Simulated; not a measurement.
# How the atoms sit in Zr₆Fe₂₃

Zr₆Fe₂₃, cubic, space group Fm3̄m (No. 225), with a = 11.417 Å. This is the relaxed structure, by PBEsol.

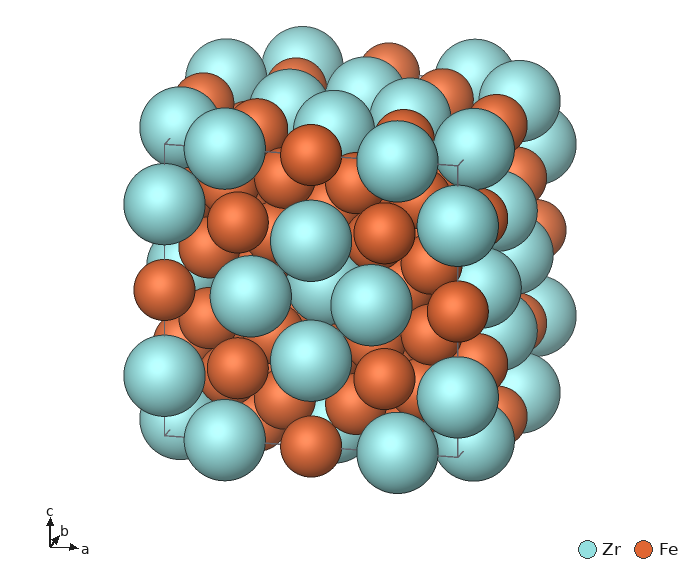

Balls are drawn so that nearest neighbours touch.

Around each Zr lie twelve Fe and four Zr, twelve at 2.78–2.90 Å and four at 3.32 Å.

The conventional cell holds 4 formula units in 1488.1 Å³, which makes a density of 8.18 g/cm³. The run says nothing on whether this crystal structure is the stable one.

The run (cell relaxation, PBEsol, spin-polarised, Zr6Fe23, 29 atoms, k-mesh 6×6×6, cutoff 420 eV) took 4.9 min on 8 threads of Intel Xeon Platinum 8488C (Sapphire Rapids), shared host.
